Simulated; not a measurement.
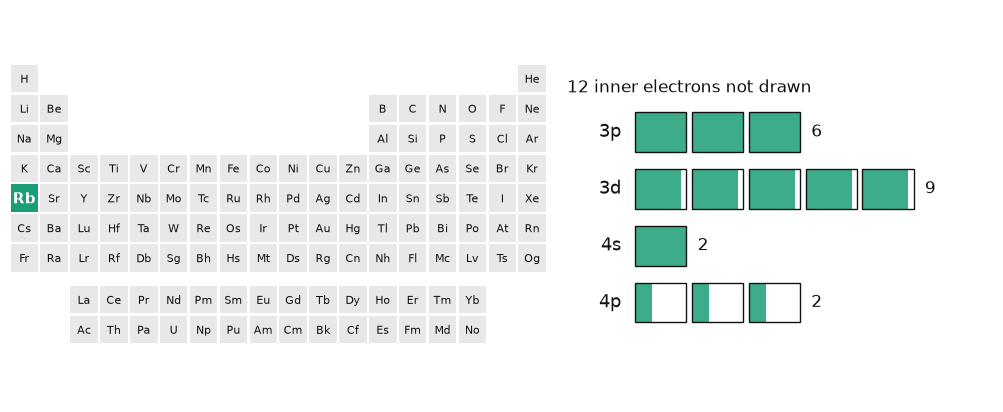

**Figure 1.** Left, the place of rubidium in the periodic table; right, the outer shells as the input fills them: a box for each of the 2l + 1 orbitals, shaded by the share of the shell that is filled, with the electron count at the right.

# Atomic calculation for Rb⁶⁺

- system: the rubidium ion Rb⁶⁺ in the configuration [Ar] 3d9 4s2 4p2 (3d3/2: 4, 3d5/2: 5, 4p1/2: 2).
- method: Dirac Kohn-Sham, BLYP, spin-unpolarised, spherical densities, finite nucleus (the in-house radial solver)

## Input file
```
Z 37
configuration [Ar] 3d4 3d5 4s2 4p2 4p0
relativity Dirac
functional b88,lyp
spin unpolarised
j_filling energy
nucleus finite rms 4.2036 fm
c 137.035999084
```

Energies in input and log are in hartree, lengths in bohr (the nuclear radius in fm).

## Output
```
1s1/2   1   2.0000        -556.51410233
2s1/2   1   2.0000         -77.90921397
2p1/2   1   2.0000         -71.06464424
2p3/2   1   4.0000         -68.82842466
3s1/2   1   2.0000         -14.79859200
3p1/2   1   2.0000         -12.34376172
3p3/2   1   4.0000         -11.99720642
3d3/2   1   4.0000          -7.70936509
3d5/2   1   5.0000          -7.64877918
4s1/2   1   2.0000          -4.18210288
4p1/2   1   2.0000          -3.48764702
4p3/2   1   0.0000          -3.43220722
Etot -2967.8755463823127
Ekin 3053.3475694293375
Encl -7047.511291305427
Eh 1123.9761794860158
Exc -97.68800399223875
err 5.6894902041021454e-09
it 16
```

## Slater integrals of the outer shells (hartree)

| integral | value |
| --- | --- |
| F0(4p1/2,4p1/2) | 0.6552 |
| F2(4p1/2,4p1/2) | 0.3488 |
| F0(4p1/2,4s1/2) | 0.6789 |
| G1(4p1/2,4s1/2) | 0.4652 |
| F0(4p1/2,3d5/2) | 0.8386 |
| F2(4p1/2,3d5/2) | 0.2074 |
| G1(4p1/2,3d5/2) | 0.0703 |
| G3(4p1/2,3d5/2) | 0.0674 |
| F0(4p1/2,3d3/2) | 0.8393 |
| F2(4p1/2,3d3/2) | 0.2063 |
| G1(4p1/2,3d3/2) | 0.0700 |
| G3(4p1/2,3d3/2) | 0.0670 |
| F0(4p1/2,4p3/2) | 0.6504 |
| F2(4p1/2,4p3/2) | 0.3462 |
| G0(4p1/2,4p3/2) | 0.6495 |
| G2(4p1/2,4p3/2) | 0.3460 |
| F0(4s1/2,4s1/2) | 0.7059 |
| F0(4s1/2,3d5/2) | 0.8916 |
| G2(4s1/2,3d5/2) | 0.0810 |
| F0(4s1/2,3d3/2) | 0.8923 |

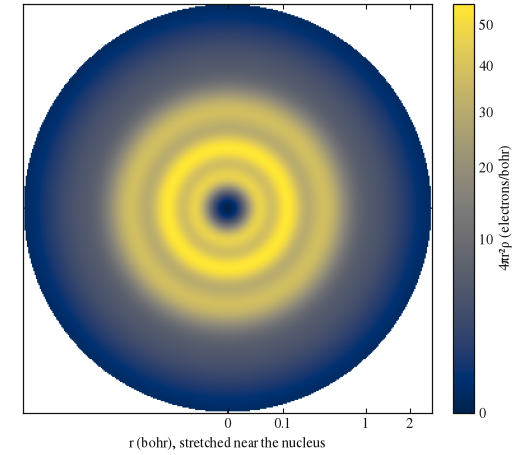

**Figure 2.** The radial density 4πr²ρ as a disc about the nucleus, with the radius drawn as r to the power 0.4. There are 3 maxima, at r = 0.0282, 0.126 and 0.409 bohr, parted by minima at 0.0585 and 0.263 bohr, inside which lie 2.1 and 11.0 electrons. The configuration has 4 principal shells, so not every shell has a maximum of its own.

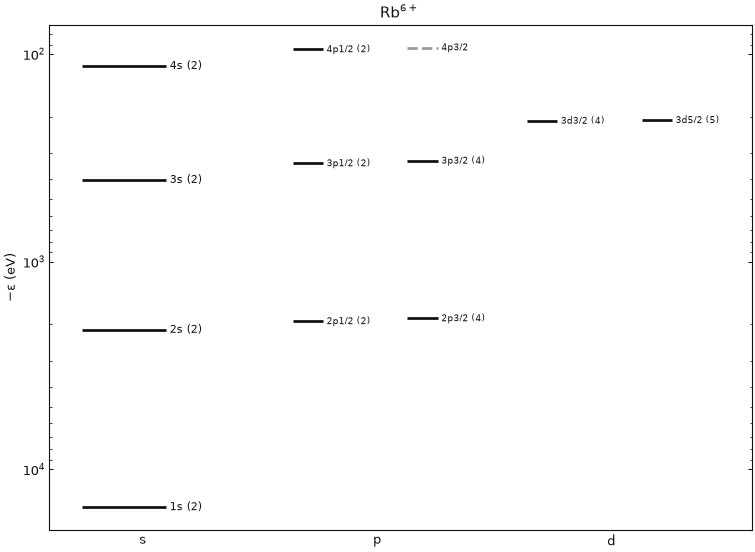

**Figure 3.** The occupied levels and a few empty ones, on a logarithmic scale of binding energy, are drawn by angular momentum (occupations in brackets, the lower j at the left of each column, empty levels dashed). The highest occupied level is 4p1/2 at −94.9 eV. The highest 4 occupied levels, from the top down, are 4p1/2 (−94.9 eV), 4s (−113.8 eV), 3d5/2 (−208.1 eV), 3d3/2 (−209.8 eV). The lowest empty level drawn is 4p3/2 at −93.4 eV. Spin-orbit splittings: 4p 1.51 eV, 3d 1.65 eV, 3p 9.43 eV, 2p 60.9 eV. The open 3d shell lies under a filled one.

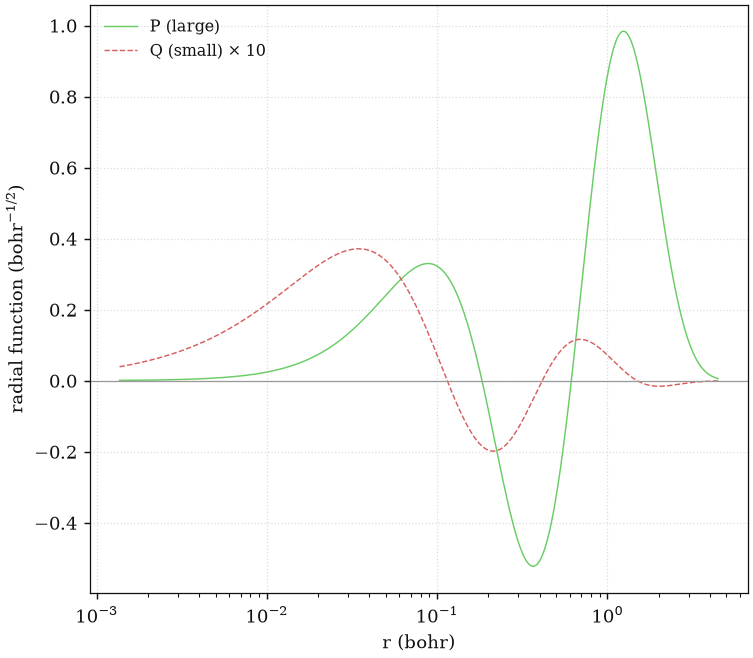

**Figure 4.** The large and small radial components of one occupied spinor. It is 4p1/2. The spinor has κ = 1: the large component has l = 1 and 2 radial nodes (r = 0.183 and 0.614 bohr), the small one has l = 0. The small component carries 0.019 % of the norm; ⟨r⟩ = 1.37 bohr and the eigenvalue is −94.9 eV. The nodes of P give n − l − 1 and its extent picks the shell; Q has as many nodes as P for κ < 0 and one more for κ > 0.

## Results in brief

```tsv
quantity	value
outcome	converged
total energy	−2967.8755 hartree
kinetic energy	3053.3476 hartree
electron–nucleus energy	−7047.5113 hartree
Hartree energy	1123.9762 hartree
exchange–correlation energy	−97.688004 hartree
radius at density 0.001 e/bohr³	2.72 bohr
SCF iterations	16
hardware	1 CPU thread, shared host
```

Time and hardware: the run behind this took 0.13 s on one thread (processor not recorded).
